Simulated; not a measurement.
# Charge state 0 of Ni_Si in SiO2 (P3_121), part 2 of 2

How does the lattice of SiO2 (P3_121) respond to Ni_Si at charge 0, and which states lie at the filling edge? The model is a cell of 72 host atoms with 1 Si taken out and 1 Ni put in.

Plane-wave PAW DFT, r2SCAN; relaxation and single points of a defect supercell.

So far: The starting structure; Relaxation, r2SCAN.

## Step 3: Levels and charges at this geometry

Level of this step: plane-wave PAW DFT, r2SCAN; single point of a neutral defect supercell on the structure relaxed with r2SCAN; PAW set soft_1.

Defect states can disperse in a cell of this size, so the energy is taken again at a 2×2×2 shifted mesh, on the relaxed structure. This run also reports how far each state near the gap is spread, and the spin density at the nuclei.

The sampling is now a 2×2×2 shifted mesh.

Input file q0_M2.point/input.yaml:

```yaml
crystal:
  checkpoint: "../q0_M2.relax.run"
  host: checkpoint
basis:
  ecutwfc: 500
  xc_grid: 2
hamiltonian:
  xc: r2scan
  pseudopotentials: { kind: paw, paw: { folder: soft_1 } }
kpoints:
  mp_grid: { grid: [2, 2, 2], shift: [0.5, 0.5, 0.5] }
magnetization:
  spin_polarized: true
  initial_magnetization: 2
  spin_locking: { lock_magnetization: hard }
scf:
  occupations: { method: fermi_dirac, width: 0.01 }
  max_iter: 80
output:
  forces: true
  eigenvalues: true
  charged_corrections:
    epsilon: [2.49, 2.49, 2.52]
    static_epsilon: [4.64, 4.64, 4.86]
    defect_position: [0.265514, 0.265514, 0.5]
  eigenstates: { localisation: true }
  populations: true
  efg: {}
  band_densities: [{ bands: [v1, v1] }, { bands: [c1, c1] }]
  write_density: true
  write_potential: true
  volumetric_format: npy
checkpoint:
  read: "../q0_M2.relax.run"
  write: "../q0_M2.point.run"
  compress: false
  write_wavefunctions: false
  write_every: 100000
```

Run with:

```
dft run input.yaml --threads 4 --pin off --max-ram 15073MiB --backend cpu --events-out ev --progress --plain --runs-dir out
```

Numbers of over 12 decimals in the logs are rounded to 6 here.

Log:

```text
[...]
crystal.checkpoint: the structure is that of <dir>, a `relax` run, at its step 7: its result, under r2scan at a charge of 0 e; 72 atoms read, 1 with a starting moment; crystal.structure_sha256 for this input is
[...]
Crystal: 72 atoms, lattice volume = 908.797 Å³
Basis set: ecut = 500 eV, 23025 PW (Γ), exchange–correlation on 144×144×160 points (8 copies of the dense FFT grid, shifted against one another)
Bands: 272, of which v1, the nominal top of the filled ones, is band 199 counted from 1 (198 counted from 0)
Symmetry: 1 space group operations
[...]
k-points: 4 of 8 (time reversal used)
[...]
Stability of the state it starts from, as read at its close in the collinear treatment: not read, because the mixer in use, unlike msr1, does not test its closes by its own steps (another_mixer); its run was given moments
Starting moments: Σ|m| = 2 μB on 1 of 72 sites; this step starts from the density that it was given
[...]
SCF iter  10: F=-47919.348944 eV  HF=-47919.348944 eV  |F-HF|=1.02e-7  |Δ(HF+E_count)|=   4.58e-7  Δρ=8.78e-7 (↑8.78e-7 ↓8.56e-7)  dr2=3.58e-9  dr2_τ=1.89e-10  dr2_m=3.81e-9  M=2.000 μB ∫|m|=2.250 μB  ethr=2.17e-12  ⟨swp⟩=10.5  Hψ=14751  notcnv=0
SCF 1 converged in 10 iterations: F = -47919.348944 eV  dr2 = 3.58e-9
[...]
this state was not tested for a lower state beside it, because the mixer in use, unlike msr1, does not test its closes by its own steps (another_mixer; see scf.mixing.algorithm and scf.lower_state_search)
SCF converged after 10 iterations
Magnetization: 2.0000 μB (200.0000 up, 198.0000 down)
Absolute magnetization: 2.2606 μB (∫|ρ↑−ρ↓|, with the PAW one-centre terms)
[...]
Per-site moments (μB) at R_I (Å): [(3.1039027418700055e-6, 0.665911), (0.001835, 0.666372), (1.6917020443975893e-5, 0.664258), [... 69 left out ...]
Free energy (F): -47919.348944 eV
[...]
Internal energy: -47919.348944 eV  (E = F + TS)
E sigma→0 (E₀):  -47919.348944 eV
Fermi energy:    2.975543 (↑ 2.847082, ↓ 3.391309) eV
[...]
--- Forces (eV/Å), atoms counted from 1 ---
  atom   1  Si    -0.00773760    -0.01275296    -0.00141920
  atom   2  Si     0.00206658    -0.00346524    -0.00285022
  [... 1 atom left out ...]
  atom   4  O      0.00636098    -0.01932635     0.00436170
  [... 4 atoms left out ...]
  atom   9  O      0.01457394    -0.00907280    -0.02005621
  atom  10  Ni    -0.00470621    -0.00003347     0.00214300
  [... 1 atom left out ...]
  atom  12  Si    -0.00395493     0.00110508     0.00393146
  [... 1 atom left out ...]
  atom  14  O     -0.01425964     0.00830534     0.01874177
  [... 1 atom left out ...]
  atom  16  O     -0.01761469    -0.00380108    -0.00696354
  [... 13 atoms left out ...]
  atom  30  Si     0.00914317    -0.00889201    -0.02004537
  [... 7 atoms left out ...]
  atom  38  Si    -0.00858739     0.00625230     0.02197090
  [... 6 atoms left out ...]
  atom  45  O     -0.00119320    -0.00244256    -0.00181627
  [... 27 atoms left out ...]
  max |Σ_I F_I| component: 6.03e-4 eV/Å
--- PAW observables at the nuclei: V_zz in 10²¹ V/m², potentials from the cell's mean, atoms counted from 1 ---
  [... 2 lines on atoms farther from the defect left out ...]
  atom   2  Si V_zz =    -0.931688   η = 0.3921   by run symmetry: allowed
            electrostatic potential = -1354.217367 V   contact ρ = 12845.656977 e/Å³   contact ρ_s (e/Å³): all electrons +0.060004, valence +0.059437
  [... 2 lines on atoms farther from the defect left out ...]
  atom   4  O  V_zz =    +9.653625   η = 0.3433   by run symmetry: allowed
[...]
atom   9  O  V_zz =   +10.268143   η = 0.5013   by run symmetry: allowed
[...]
atom  10  Ni V_zz =    +3.628531   η = 0.9085   by run symmetry: allowed
[...]
atom  12  Si V_zz =    -0.931289   η = 0.3914   by run symmetry: allowed
[...]
atom  14  O  V_zz =   +10.272561   η = 0.5014   by run symmetry: allowed
[...]
atom  16  O  V_zz =    +9.652855   η = 0.3444   by run symmetry: allowed
[...]
atom  30  Si V_zz =    +1.318137   η = 0.3726   by run symmetry: allowed
[...]
atom  38  Si V_zz =    +1.321111   η = 0.3746   by run symmetry: allowed
[...]
atom  45  O  V_zz =    +9.287266   η = 0.1610   by run symmetry: allowed
[...]
--- Band table (eV; the first three rows and the last of 8) ---
[...]
[... further k-points left out ...]
--- Löwdin populations: 72 sites ---
  site symbol       q [e]    m [muB]
     0     Si      2.1988    -0.0000
     1     Si      2.2223    -0.0008
  [... 1 atom left out ...]
     3      O      6.7363     0.2027
  [... 4 atoms left out ...]
     8      O      6.7307     0.1174
     9     Ni     16.4720     1.3101
  [... 1 atom left out ...]
    11     Si      2.2223    -0.0008
  [... 1 atom left out ...]
    13      O      6.7308     0.1172
  [... 1 atom left out ...]
    15      O      6.7362     0.2025
  [... 13 atoms left out ...]
    29     Si      2.2170     0.0012
  [... 7 atoms left out ...]
    37     Si      2.2170     0.0011
  [... 6 atoms left out ...]
    44      O      6.7879     0.0021
  [... 27 atoms left out ...]
  spilling = 0.013008 (of n_electrons = 398.000000)
--- Band densities, each state counted as filled ---
  window                                       electrons  max residual (eV)  cut levels
  bands: [v1, v1]                    1.000000 + 1.000000             4.8e-4           0
  bands: [c1, c1]                    1.000000 + 1.000000             4.8e-4           0
```

Wall time 6.5 min (4 threads of Arm Neoverse V1, shared host); peak memory 6.4 GiB.

Under r2SCAN at a 2×2×2 shifted mesh the largest force component on this structure is 0.02 eV/Å.

From eigenstates.tsv, first k-point; energies on the run's zero. The participation number counts the atoms that a state is spread over, of 72; bands count from 0.

```
spin  band  energy (eV)  occupation  participation  largest share on  share
down   192        1.970        1.00           40.7               O23   0.05
down   193        1.978        1.00           41.2               O26   0.04
down   194        2.018        1.00           33.1               O54   0.06
down   195        2.037        1.00           31.1               O16   0.08
down   196        2.311        1.00            5.7              Ni10   0.35
down   197        2.647        1.00            5.8              Ni10   0.32
down   198        4.135        0.00            2.3              Ni10   0.63
down   199        4.253        0.00            2.6              Ni10   0.59
down   200        4.340        0.00            3.1              Ni10   0.54
down   201        9.528        0.00           67.2               O70   0.02
down   202       10.250        0.00           62.2               O18   0.03
  up   194        1.976        1.00           37.8               O41   0.05
  up   195        1.999        1.00           43.3               O36   0.05
  up   196        2.010        1.00           33.9               O70   0.06
  up   197        2.158        1.00            9.1              Ni10   0.20
  up   198        2.326        1.00            8.3              Ni10   0.23
  up   199        2.393        1.00            7.2              Ni10   0.24
  up   200        3.301        0.00            5.0              Ni10   0.36
  up   201        9.514        0.00           67.4               O70   0.02
  up   202       10.227        0.00           57.0               O16   0.03
  up   203       10.254        0.00           58.3               O40   0.03
  up   204       10.422        0.00           67.0               O59   0.02
```

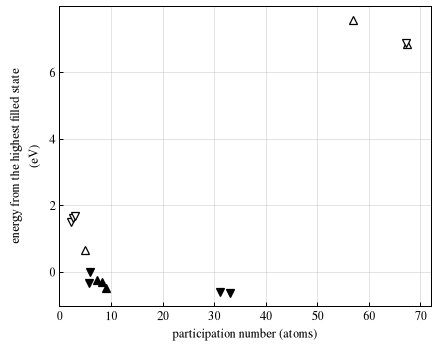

States next to the filling edge at the first k-point: energy against spread. Filled marks are occupied, open marks empty; triangles up and down are the spins.

Under r2SCAN at the first k-point of a 2×2×2 shifted mesh, the highest filled state is spin down, spread over 6 of 72 atoms, and the lowest empty one, 0.65 eV above it, is spin up, spread over 5 of 72 atoms.

Löwdin populations of the atoms near the centre, and their excess over far atoms of the same element, which can also hold differences between inequivalent host sites (the log counts sites from 0):

```
atom  distance from the centre (Å)  electrons  excess
Ni10                          0.04     16.472       -
  O4                          1.74      6.736  -0.055
 O16                          1.75      6.736  -0.055
 O14                          1.77      6.731  -0.061
  O9                          1.78      6.731  -0.061
 Si2                          3.06      2.222   0.023
Si12                          3.06      2.222   0.023
Si30                          3.15      2.217   0.018
```

The largest moments in the atoms' spheres: Ni10 1.34, O4 0.13, O16 0.13, O9 0.07, O14 0.07, O6 0.01 μB.

Contact couplings A = (2/3) μ0 ge μB gN μN ρs / (2S h), for each element's most abundant magnetic isotope:

```
atom  isotope  distance from the centre (Å)  contact spin density (e/Å³)  A (MHz)
Ni10     61Ni                          0.04                        -1.53     45.3
 O14      17O                          1.77                        0.669    -30.0
  O9      17O                          1.78                        0.668    -30.0
  O4      17O                          1.74                        0.599    -26.9
 O16      17O                          1.75                        0.598    -26.8
Si30     29Si                          3.15                        0.161    -10.6
Si38     29Si                          3.15                        0.161    -10.6
 Si2     29Si                          3.06                       0.0600     -4.0
Si12     29Si                          3.06                       0.0600     -3.9
 O34      17O                          4.29                       0.0270     -1.2
```

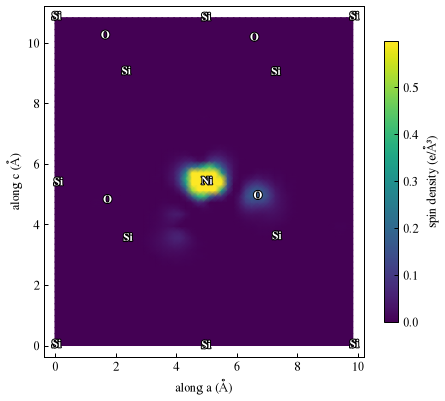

Spin density in the ac plane at fractional y = 0.266, through the centre, with atoms of Si and O and Ni within 0.45 Å of it.

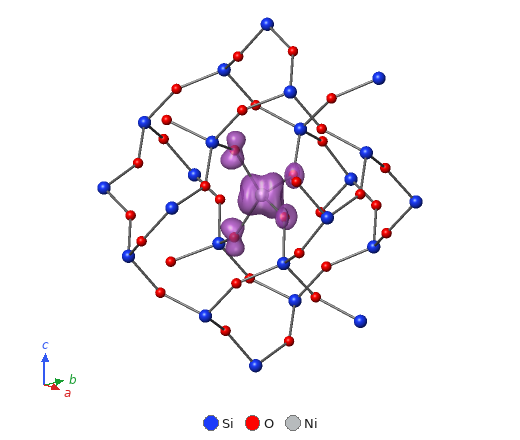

Surface of spin density = 0.12 e/Å³, which holds about 70 % of the integral of its size. Atoms within 5.5 Å of the centre are drawn.

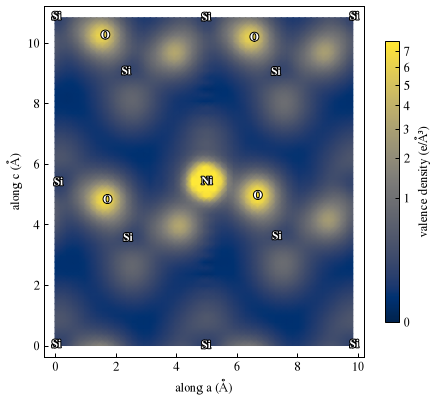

Valence density in the ac plane at fractional y = 0.266, through the centre, with atoms of Si and O and Ni within 0.45 Å of it. It is the smooth field of the valence electrons, not physical close to the nuclei. The colour scale is stretched toward low values.

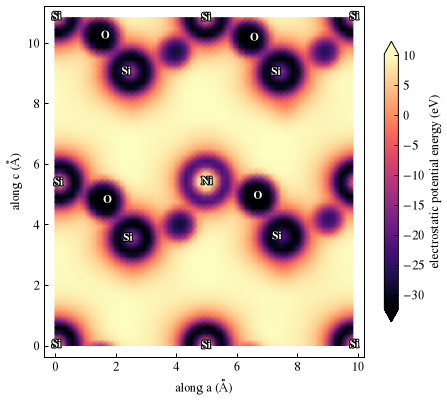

Electrostatic potential energy in the ac plane at fractional y = 0.266, through the centre, with atoms of Si and O and Ni within 0.45 Å of it. With pseudopotentials it is smooth inside the atoms' cores, unlike the true potential.

From the caveats of place-levels on the r2SCAN run of this state at a 2×2×2 shifted mesh, each cut to its opening words:

- charge 0 (2 μB): its displacements don't fall off away from the defect: farther atoms stand 0.041 Å off the host's places
- charge 0 (2 μB): flagged: stability check not made

## Step 4: Outcome

| Property | Result |
| --- | --- |
| charge | 0 |
| total moment | 2.00 μB, locked in the input |
| energy over the lowest state of this charge, uncorrected | 0.15 eV |
| energy gained in the first finished relaxation of this state as set up | 4.82 eV, from the randomly displaced start |
| largest displacement from the ideal sites | 0.36 Å |
| neighbours of Ni10 | O 1.75, O 1.75, O 1.76, O 1.76, Si 3.08, Si 3.08 Å |
| move of Ni10 off its site | 0.04 Å |
| highest filled state at the first k-point | spin down, spread over 6 of 72 atoms |
| lowest empty state at the first k-point | 0.65 eV above it, spin up, spread over 5 of 72 atoms |
| largest moment in an atom's sphere | 1.34 μB on Ni10 |
| largest contact hyperfine coupling | 45 MHz (61Ni, Ni10) |

At charge 0 the cell relaxes by 4.82 eV from its start (a figure that depends in part on that start) in its first finished relaxation; after the last one (r2SCAN) atoms stand up to 0.36 Å from the ideal sites; at the first k-point the highest filled state is spread over 6 of 72 atoms and the lowest empty one lies 0.65 eV above it. place-levels (r2SCAN) holds charge 0 at 4 μB (lowest), 2 μB (0.15 eV over the lowest) and 0 μB (0.80 eV over the lowest), and puts (+1/0) at 0.13 eV and (0/−1) at 1.67 eV above the valence top, with a gap of 6.60 eV. Another run of this charge, with another spin or start, lies 0.15 eV lower under r2SCAN at a 2×2×2 shifted mesh, a margin that sampling or further relaxation can turn. The energy fell by 4.815 eV from the randomly displaced start; against the sites as typed, O9 ends farthest off, by 0.36 Å, once the mean shift is taken out. What this leaves open: r2SCAN makes the gap too small and tends to spread out bound carriers.

[Logs are printed without paths, hosts, clocks, repeated set-up lines and the standing remarks that a program may print on its own settings, such as how far it seeks lower states.]

[Hosts, paths, dates, database ids (printed as entryN), source tags and the programs' standing remarks are cut or masked in the printed files.]

[A defect's name tells the site on which it was built; relaxed atoms can leave that site.]

[For some hosts the program warned that the k-mesh of the response run may be too coarse for force constants and the static dielectric constant; such warnings are not shown here.]
